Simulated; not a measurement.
## Charge state +1 of H_O in MgO (Fm-3m)

Wanted: the geometry of H_O at charge +1 in MgO (Fm-3m), and the states that it brings. We take a cell of 32 host atoms with 1 O taken out and 1 H put in.

Calculated with an electronic-structure code; plane-wave PAW DFT, PBEsol; relaxation and single points of a defect supercell at fixed charge in a uniform background.

## Step 1: Set-up

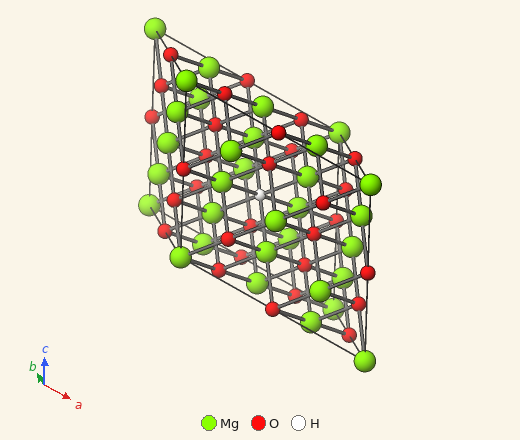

The cell as given, slightly off an axis (magnesium green, oxygen red, hydrogen white). Some periodic images of atoms are drawn too.

The cell holds 32 atoms: 16 Mg, 15 O and 1 H. Its edges and angles: a = 7.300 Å, b = 7.300 Å, c = 7.300 Å, α = 109.5°, β = 109.5°, γ = 109.5°. It derives from MgO (space group Fm-3m). Nearest the centre at fractional (0.500, 0.500, 0.500): H27 at 0.00 Å, Mg16 at 2.11 Å, Mg12 at 2.11 Å, Mg10 at 2.11 Å, Mg15 at 2.11 Å, Mg6 at 2.11 Å, Mg7 at 2.11 Å, O24 at 2.98 Å. The cell carries charge +1.

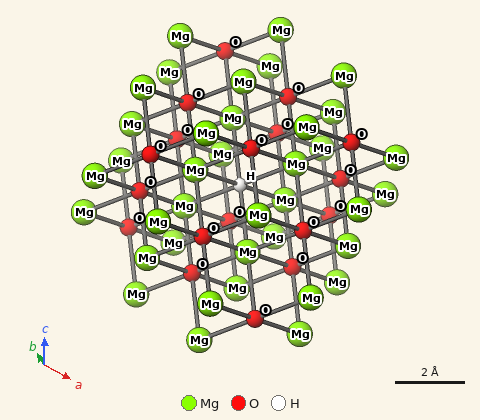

The atoms within 5 Å of the centre.

Screening for the image-charge correction: ε∞ = 3.25, ε0 = 10.37, from a response run on this crystal (DFPT, PBEsol) at that run's own cell.

The cell's shortest repeat is 7.3 Å.

## Step 2: Geometry, PBEsol

Random displacements of about 0.05 Å break the site symmetry at the start, so that the relaxation can reach a distorted minimum if there is one. Forces are taken at the zone centre alone. The cell holds 1 electron fewer than the neutral one, with a uniform background that keeps it neutral on the whole.

The input, qp1.relax_smeared/input.yaml:

```yaml
crystal:
  lattice:
    - [-4.2144038, 4.2144038, 4.2144038]
    - [4.2144038, -4.2144038, 4.2144038]
    - [4.2144038, 4.2144038, -4.2144038]
  atoms:
    - { symbol: Mg, position: [0.0, 0.0, 0.0] }
    - { symbol: Mg, position: [0.0, 0.25, 0.75] }
    - { symbol: Mg, position: [0.0, 0.5, 0.5] }
    - { symbol: Mg, position: [0.0, 0.75, 0.25] }
    - { symbol: Mg, position: [0.25, 0.0, 0.75] }
    - { symbol: Mg, position: [0.25, 0.25, 0.5] }
    - { symbol: Mg, position: [0.25, 0.5, 0.25] }
    - { symbol: Mg, position: [0.25, 0.75, 0.0] }
    - { symbol: Mg, position: [0.5, 0.0, 0.5] }
    - { symbol: Mg, position: [0.5, 0.25, 0.25] }
    - { symbol: Mg, position: [0.5, 0.5, 0.0] }
    - { symbol: Mg, position: [0.5, 0.75, 0.75] }
    - { symbol: Mg, position: [0.75, 0.0, 0.25] }
    - { symbol: Mg, position: [0.75, 0.25, 0.0] }
    - { symbol: Mg, position: [0.75, 0.5, 0.75] }
    - { symbol: Mg, position: [0.75, 0.75, 0.5] }
    - { symbol: O, position: [0.0, 0.0, 0.5] }
    - { symbol: O, position: [0.0, 0.25, 0.25] }
    - { symbol: O, position: [0.0, 0.5, 0.0] }
    - { symbol: O, position: [0.0, 0.75, 0.75] }
    - { symbol: O, position: [0.25, 0.0, 0.25] }
    - { symbol: O, position: [0.25, 0.25, 0.0] }
    - { symbol: O, position: [0.25, 0.5, 0.75] }
    - { symbol: O, position: [0.25, 0.75, 0.5] }
    - { symbol: O, position: [0.5, 0.0, 0.0] }
    - { symbol: O, position: [0.5, 0.25, 0.75] }
    - { symbol: O, position: [0.5, 0.5, 0.5] }
    - { symbol: O, position: [0.5, 0.75, 0.25] }
    - { symbol: O, position: [0.75, 0.0, 0.75] }
    - { symbol: O, position: [0.75, 0.25, 0.5] }
    - { symbol: O, position: [0.75, 0.5, 0.25] }
    - { symbol: O, position: [0.75, 0.75, 0.0] }
  supercell: [1, 1, 1]
  defects: [{ substitution: { at: 26, symbol: H } }]
total_charge: 1
basis:
  ecutwfc: 420
  xc_grid: 2
hamiltonian:
  xc: pbesol
kpoints:
  mp_grid: { grid: [1, 1, 1] }
scf:
  occupations: { method: fermi_dirac, width: 0.01 }
  max_iter: 80
output:
  forces: true
  charged_corrections: { epsilon: 3.25, static_epsilon: 10.37 }
relax:
  f_tol: 0.01
  max_steps: 80
  random_displacement: { amplitude: 0.05, seed: 7 }
checkpoint:
  write: "../qp1.relax_smeared.run"
  compress: false
  write_wavefunctions: true
  write_every: 100000
```

Started as:

```bash
$ dft run input.yaml --threads 4 --pin off --max-ram 7536MiB --backend cpu --events-out ev --progress --plain --runs-dir out
```

Numbers of over 12 decimals in the logs are rounded to 6 here.

The log of the run:

```text
[... repeated set-up lines and file paths are left out, and long positions are rounded to six places ...]
Engine: dft, x86_64-unknown-linux-gnu
Pseudopotentials: kind: paw
Pseudopotential: Mg, paw, valence charge 10, recommended cutoff 420 eV (normal), Mg.paw
Pseudopotential: O, paw, valence charge 6, recommended cutoff 420 eV (normal), O.paw
Pseudopotential: H, paw, valence charge 1, recommended cutoff 420 eV (normal), H.paw
Functional definition: PBEsol
  exchange = pbesol_x
  correlation = pbesol_c
Crystal: 32 atoms, lattice volume = 299.411 Å³
Basis set: ecut = 420 eV, 5895 PW (Γ), exchange–correlation on 100×100×100 points (8 copies of the dense FFT grid, shifted against one another)
Bands: 157, of which v1, the nominal top of the filled ones, is band 125 counted from 1 (124 counted from 0)
Symmetry: 1 space group operations
k-points: 1
Non-local potential: Mg, projectors of the file, l = 0: 3, l = 1: 2, l = 2: 1
Non-local potential: O, projectors of the file, l = 0: 2, l = 1: 2, l = 2: 1
Non-local potential: H, projectors of the file, l = 0: 2, l = 1: 1
PAW form: soft (Blöchl's): semilocal exchange-correlation on the pseudo side does not see the compensation charge
PAW frozen core: Mg, regenerated for the run's functional, and the local potential with it (the file was generated under x = pbe(κ = 0.804, μ = 0.219515), c = pbe(β = 0.066725))
PAW frozen core: O, regenerated for the run's functional, and the local potential with it (the file was generated under x = pbe(κ = 0.804, μ = 0.219515), c = pbe(β = 0.066725))
PAW one-centre angular grid: Mg, 110 points (default); XC on 64 Gauss nodes
PAW one-centre angular grid: O, 110 points (default); XC on 64 Gauss nodes
PAW one-centre angular grid: H, 110 points (default); XC on 64 Gauss nodes
Initial density: superposition of atomic densities (neutral atoms scaled as one to the charged cell's electrons: chi_scale 0, normalization atom), corrected by the library's trained network
Initial wavefunctions: pseudopotential atomic-orbital guess
Functional: x = pbesol(κ = 0.804, μ = 0.123457), c = pbesol(β = 0.046)
SCF iter   1: F=—  HF=-39075.498383 eV  |F-HF|=—  |Δ(HF+E_count)|=         —  Δρ=1.24e-2  dr2=6.23e-1  ethr=1.77e-3  ⟨swp⟩=6.0  Hψ=674  notcnv=0
preconditioner: auto → Resta (q_TF=auto, 2.648 Å⁻¹)  ε∞=3.4  [insulator: Δε(μ)=5.000 eV  Ē_g=15.187 eV  σ=0.010 eV  W_gap=1.00  n_scr=86 (ndim 8)  ℏωp=23.7 eV  f_vac=0.000  D(μ)=0.00/eV (n_scr^D=0)  ε∞_Penn≈3.4]
SCF iter   2: F=—  HF=-39075.326385 eV  |F-HF|=—  |Δ(HF+E_count)|=   1.72e-1  Δρ=5.85e-3  dr2=1.94e-1  ethr=2.49e-4  ⟨swp⟩=2.0  Hψ=185  notcnv=0  defer=28
SCF iter   3: F=—  HF=-39075.247859 eV  |F-HF|=—  |Δ(HF+E_count)|=   7.85e-2  Δρ=1.08e-3  dr2=6.27e-3  ethr=7.76e-5  ⟨swp⟩=3.0  Hψ=182  notcnv=0  defer=28
SCF iter   4: F=—  HF=-39075.245684 eV  |F-HF|=—  |Δ(HF+E_count)|=   2.18e-3  Δρ=3.18e-4  dr2=2.14e-4  ethr=2.51e-6  ⟨swp⟩=2.0  Hψ=294  notcnv=0  defer=28
SCF iter   5: F=—  HF=-39075.245682 eV  |F-HF|=—  |Δ(HF+E_count)|=   2.15e-6  Δρ=6.58e-5  dr2=9.72e-6  ethr=8.55e-8  ⟨swp⟩=2.0  Hψ=229  notcnv=0  defer=28
SCF iter   6: F=-39075.245679 eV  HF=-39075.245679 eV  |F-HF|=5.47e-8  |Δ(HF+E_count)|=   2.25e-6  Δρ=1.54e-5  dr2=4.82e-7  ethr=1.00e-9  ⟨swp⟩=4.0  Hψ=536  notcnv=0
SCF 1 converged in 6 iterations: F = -39075.245679 eV  dr2 = 4.82e-7
  greatest PAW one-centre occupation: 1.000 electrons in one spin orbital (limit 2), on the Mg atom at site 13 (counted from 0), in its partial waves of l = 0
relax step   1: F+E_penalty+E_count = -39075.24567933 eV  Δ(F+E_penalty+E_count) = +0.000e0 eV  max|allowed force component| = 2.238e0 eV/Å  Δτ_max = 0.0000 Å  (6 SCF iters, dr2 threshold 2.50e-6 eV, accepted)
[... the SCF cycles and remarks between the steps are left out from here to the last step ...]
relax step   2: F+E_penalty+E_count = -39076.33709194 eV  Δ(F+E_penalty+E_count) = -1.091e0 eV  max|allowed force component| = 5.698e-1 eV/Å  Δτ_max = 0.1217 Å  (6 SCF iters, dr2 threshold 1.00e-4 eV, accepted)
relax step   3: F+E_penalty+E_count = -39076.53163855 eV  Δ(F+E_penalty+E_count) = -1.945e-1 eV  max|allowed force component| = 5.462e-2 eV/Å  Δτ_max = 0.0539 Å  (5 SCF iters, dr2 threshold 2.03e-5 eV, accepted)
relax step   4: F+E_penalty+E_count = -39076.53229016 eV  Δ(F+E_penalty+E_count) = -6.516e-4 eV  max|allowed force component| = 7.441e-4 eV/Å  Δτ_max = 0.0040 Å  (5 SCF iters, dr2 threshold 1.86e-7 eV, accepted)
iter 1 solved again at ethr=4.04e-11 eV; its pass at ethr=3.10e-3 eV (dr2=1.01e-7 eV) is discarded
SCF iter   1: F=—  HF=-39076.532331 eV  |F-HF|=—  |Δ(HF+E_count)|=         —  Δρ=6.96e-6  dr2=1.02e-7  ethr=4.04e-11  ⟨swp⟩=1.0  Hψ=435  notcnv=0  defer=28
SCF iter   2: F=-39076.532290 eV  HF=-39076.532290 eV  |F-HF|=7.06e-10  |Δ(HF+E_count)|=   4.09e-5  Δρ=1.85e-6  dr2=7.47e-9  ethr=4.00e-11  ⟨swp⟩=2.0  Hψ=524  notcnv=0
SCF 5 converged in 2 iterations: F = -39076.532290 eV  dr2 = 7.47e-9
relax step   5: F+E_penalty+E_count = -39076.53229021 eV  Δ(F+E_penalty+E_count) = -5.119e-8 eV  max|allowed force component| = 7.405e-4 eV/Å  Δτ_max = 0.0000 Å  (2 SCF iters, accepted)
NSCF: frozen V_eff on 1 k-points
the band table was solved once a step of the walk had ended and its energy, with any forces and stress, was formed, with the checks that follow a solve (660 applications of the Hamiltonian). They found nothing against the state; [...]
SCF converged after 2 iterations
Free energy (F): -39076.532290 eV
Harris-Foulkes:  -39076.532290 eV  (|F-HF|=7.06e-10)
Internal energy: -39076.532290 eV  (E = F + TS)
E sigma→0 (E₀):  -39076.532290 eV
Fermi energy:    10.317830 eV
--- Per-component energies (eV) ---
  E_band       = -4729.196570
  E_kinetic    = 3902.996101
  E_local      = -25907.856801  (includes V_loc(G=0)·N_el)
  E_nonlocal   = 2251.109834
  E_hartree    = 9008.656308
  E_xc         = -1587.950656
  E_vxc        = -2046.312321  (∫ρ·V_xc dr)
  E_paw        = -6777.599608  (= ΣΔE_a)
  E_vpaw       = -946.482125  (= ΣTr[D̂ρ^β])
  E_aug_tail   = 0.036443  (compensation charges beyond the density's cutoff)
  E_ewald      = -19967.395025
  E_core_change = 1.471115  (= ΣΔE_core)
  E_smearing   = -0.000000  (= −TS)
  E_closure    = 0.000000  (closes the sum)
  E_deformation_potential = 18.094171  (in the stress; not in F)
  Σ components = -39076.532290   (vs F -39076.532290, Δ=0.00e0)
--- Forces (eV/Å), atoms counted from 1 ---
  atom   1  Mg     0.00003690     0.00004579     0.00000584
  atom   2  Mg     0.00004118     0.00028548     0.00016754
  atom   3  Mg     0.00017363    -0.00001879     0.00014798
  atom   4  Mg    -0.00008989    -0.00015117     0.00012681
  atom   5  Mg    -0.00024463     0.00008581    -0.00002622
  atom   6  Mg     0.00003374     0.00024077    -0.00053987
  atom   7  Mg     0.00009694    -0.00049262     0.00013834
  atom   8  Mg     0.00036262     0.00035016     0.00019017
  atom   9  Mg     0.00001905     0.00027296     0.00012775
  atom  10  Mg    -0.00023198    -0.00006687     0.00029697
  atom  11  Mg    -0.00000382     0.00022116     0.00022421
  atom  12  Mg     0.00058737    -0.00001807    -0.00017492
  atom  13  Mg    -0.00001031     0.00006859     0.00018968
  atom  14  Mg    -0.00009429     0.00006684     0.00000037
  atom  15  Mg    -0.00008330     0.00070672     0.00030621
  atom  16  Mg     0.00015338     0.00003362     0.00074074
  atom  17  O      0.00006819     0.00007488    -0.00020608
  atom  18  O     -0.00014892    -0.00029746    -0.00032327
  atom  19  O     -0.00012974    -0.00010479    -0.00031416
  atom  20  O     -0.00009834     0.00017568     0.00018475
  atom  21  O     -0.00062837    -0.00017888    -0.00055472
  atom  22  O     -0.00051976    -0.00039697    -0.00015286
  atom  23  O      0.00044607    -0.00018524    -0.00056471
  atom  24  O      0.00056447    -0.00043958    -0.00006850
  atom  25  O     -0.00013615    -0.00026862    -0.00010203
  atom  26  O      0.00008537     0.00014125    -0.00050862
  atom  27  H      0.00011321    -0.00002677    -0.00004539
  atom  28  O     -0.00018962    -0.00053796     0.00031939
  atom  29  O      0.00043920    -0.00011499     0.00030158
  atom  30  O     -0.00061687     0.00026484    -0.00020749
  atom  31  O     -0.00044889    -0.00014198     0.00050599
  atom  32  O      0.00049056     0.00041798    -0.00017867
  max |Σ_I F_I| component: 3.70e-5 eV/Å
--- Charged-cell corrections in eV (Makov–Payne, q = +1.000 e, ε = 10.370) ---
  F (periodic)     = -39076.532290  (uncorrected; the corrections below are reported, never added to it)
  E_corr1          = +0.299769  (monopole, q²α_M/2εL)
  F Makov-Payne    = -39076.232521  (F + E_corr1; no measured alignment; for a localised charge, not one spread in a band: unchecked)
  no potential alignment in this run, which stands beside a crystal: run the host's input off dft write-host-input, and read the two finished runs by dft place-levels (neither reads a slab, a wire or a sheet, whose cell leaves a vacuum)
--- Band table (eV) ---
  k-point 0: bands = ["-64.1039", "-64.1019", "-64.1019", "-64.1019", [... 149 left out ...] "19.6887", "19.9433", "20.0059", "20.1378"]
--- Relaxed structure (5 steps of the walk, 5 accepted, 0 SCFs on fresh bases) ---
  F+E_penalty+E_count = -39076.53229021 eV   max|allowed force component| = 7.405e-4 eV/Å
  atoms:
    - { symbol: Mg, position: [-0.001827, 3.691367578425751e-5, 0.000172] }
    - { symbol: Mg, position: [-0.001836, 0.250032, 0.750166] }
    - { symbol: Mg, position: [-0.001828, 0.500034, 0.500171] }
    - { symbol: Mg, position: [-0.001827, 0.750037, 0.250175] }
    - { symbol: Mg, position: [0.248173, 4.143708430176529e-5, 0.750175] }
    - { symbol: Mg, position: [0.238158, 0.240026, 0.500168] }
    - { symbol: Mg, position: [0.238159, 0.500034, 0.240158] }
    - { symbol: Mg, position: [0.248165, 0.750029, 0.000161] }
    - { symbol: Mg, position: [0.498167, 3.37812562633843e-5, 0.500168] }
    - { symbol: Mg, position: [0.498171, 0.240018, 0.240160] }
    - { symbol: Mg, position: [0.498167, 0.500034, 0.000170] }
    - { symbol: Mg, position: [0.498177, 0.760052, 0.760183] }
    - { symbol: Mg, position: [0.748167, 3.231293139777103e-5, 0.250171] }
    - { symbol: Mg, position: [0.748172, 0.250039, 0.000173] }
    - { symbol: Mg, position: [0.758178, 0.500035, 0.760184] }
    - { symbol: Mg, position: [0.758182, 0.760042, 0.500170] }
    - { symbol: O, position: [-0.001828, 3.6864651426993245e-5, 0.500170] }
    - { symbol: O, position: [0.002780, 0.252343, 0.252477] }
    - { symbol: O, position: [-0.001824, 0.500042, 0.000174] }
    - { symbol: O, position: [-0.006431, 0.747736, 0.747871] }
    - { symbol: O, position: [0.250482, 0.004653, 0.252482] }
    - { symbol: O, position: [0.250479, 0.252345, 0.004784] }
    - { symbol: O, position: [0.250482, 0.500037, 0.747866] }
    - { symbol: O, position: [0.250480, 0.747730, 0.500171] }
    - { symbol: O, position: [0.498176, 3.776979450959006e-5, 0.000176] }
    - { symbol: O, position: [0.498175, 0.252341, 0.747870] }
    - { symbol: H, position: [0.498176, 0.500034, 0.500170] }
    - { symbol: O, position: [0.498174, 0.747734, 0.252480] }
    - { symbol: O, position: [0.745870, -0.004573, 0.747867] }
    - { symbol: O, position: [0.745871, 0.252347, 0.500178] }
    - { symbol: O, position: [0.745867, 0.500035, 0.252480] }
    - { symbol: O, position: [0.745869, 0.747732, -0.004440] }
```

Run time: 2.7 s. Hardware: 4 threads of Intel Xeon 6975P-C (Granite Rapids), shared host; peak memory 0.56 GiB.

The steps of the relaxation:

| step | energy less that of the first step (eV) | largest force component (eV/Å) |
| --- | --- | --- |
| 1 | 0.0000 | 2.2380 |
| 2 | -1.0914 | 0.5698 |
| 3 | -1.2860 | 0.0546 |
| 4 | -1.2866 | 0.0007 |
| 5 | -1.2866 | 0.0007 |

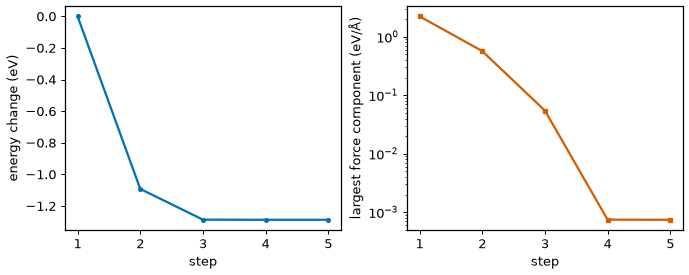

Energy and largest force along the relaxation.

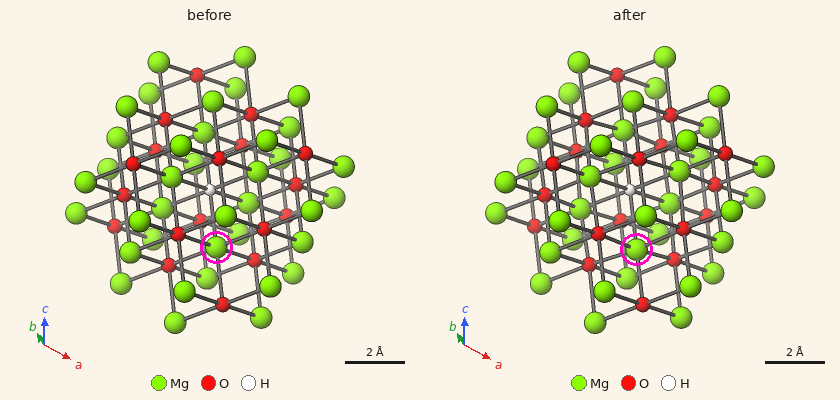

Before and after: the atoms that start within 5 Å of the centre. Mg10, which moves most, is ringed if it is among them.

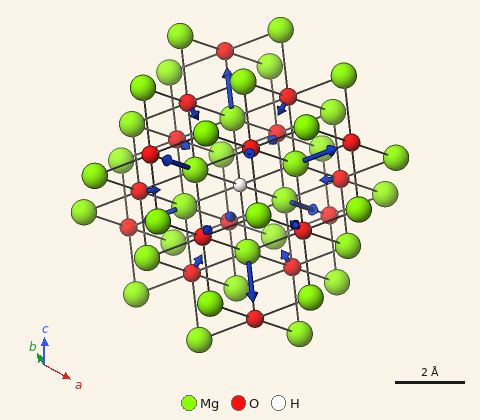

Displacements in the relaxation from the typed sites near the centre, exaggerated, the mean shift taken out; the longest in the cell stands for 0.08 Å.

The atoms that moved most (Å, from the sites as typed, ahead of the random displacement, the mean shift of all atoms taken out):

| atom | dx | dy | dz | length |
| --- | --- | --- | --- | --- |
| Mg10 | -0.084 | 0.000 | 0.000 | 0.084 |
| Mg7 | 0.000 | -0.084 | 0.000 | 0.084 |
| Mg12 | 0.084 | 0.000 | 0.000 | 0.084 |
| Mg6 | 0.000 | 0.000 | -0.084 | 0.084 |
| Mg15 | 0.000 | 0.084 | 0.000 | 0.084 |
| Mg16 | 0.000 | 0.000 | 0.084 | 0.084 |
| O21 | 0.019 | 0.000 | 0.019 | 0.028 |
| O23 | -0.019 | 0.000 | 0.019 | 0.028 |

The relaxed structure:

```xyz
32
Lattice="-4.2144 4.2144 4.2144 4.2144 -4.2144 4.2144 4.2144 4.2144 -4.2144" Properties=species:S:1:pos:R:3 pbc="T T T"
Mg    0.0086   -0.0071   -0.0083
Mg    4.2230    2.1000   -2.1155
Mg    4.2230   -0.0071   -0.0083
Mg    4.2230   -2.1143    2.0989
Mg    2.1158    4.2073   -2.1155
Mg    2.1158    2.1000   -0.0927
Mg    2.1158   -0.0915    2.0989
Mg    2.1157   -2.1144    4.2061
Mg    0.0086    4.2072   -0.0083
Mg   -0.0758    2.1001    2.0989
Mg    0.0086   -0.0072    4.2061
Mg    4.3074    2.1001    2.0990
Mg   -2.0986    4.2073    2.0989
Mg   -2.0986    2.1001    4.2061
Mg    2.1158    4.2916    2.0989
Mg    2.1158    2.1001    4.2905
O     2.1158    2.1001   -2.1155
O     2.1158    0.0123    0.0112
O     2.1158   -2.1143    2.0990
O     6.3302   -0.0265   -0.0277
O     0.0280    2.1001    0.0112
O     0.0280    0.0123    2.0989
O     4.2035    2.1001    0.0112
O     4.2035    0.0123    2.0989
O    -2.0986    2.1001    2.0989
O     2.1158    4.1879    0.0112
H     2.1157    2.1001    2.0989
O     2.1158    0.0123    4.1867
O    -0.0109    6.3145   -0.0277
O     0.0280    4.1879    2.0989
O     0.0280    2.1001    4.1867
O    -0.0109   -0.0266    6.3133
```

The largest force component ends at 0.0007 eV/Å, within the tolerance of 0.01 eV/Å. The energy fell by 1.29 eV, counted from the randomly displaced start.

Neighbours of H27 at the end:

| atom | distance (Å) |
| --- | --- |
| Mg16 | 2.192 |
| Mg15 | 2.192 |
| Mg10 | 2.192 |
| Mg6 | 2.192 |
| Mg7 | 2.192 |
| Mg12 | 2.192 |
| O31 | 2.953 |
| O21 | 2.953 |
| O30 | 2.953 |
| O22 | 2.953 |
| O28 | 2.953 |
| O23 | 2.953 |
| O32 | 2.953 |
| O24 | 2.953 |
| O29 | 2.953 |
| O20 | 2.953 |

(Part 1 of 2 ends here.)

[Logs are printed without paths, hosts, clocks, repeated set-up lines and the standing remarks that a program may print on its own settings, such as how far it seeks lower states.]

[Hosts, paths, dates, database ids (printed as entryN), source tags and the programs' standing remarks are cut or masked in the printed files.]

[A defect's name tells the site on which it was built; relaxed atoms can leave that site.]

[For some hosts the program warned that the k-mesh of the response run may be too coarse for force constants and the static dielectric constant; such warnings are not shown here.]
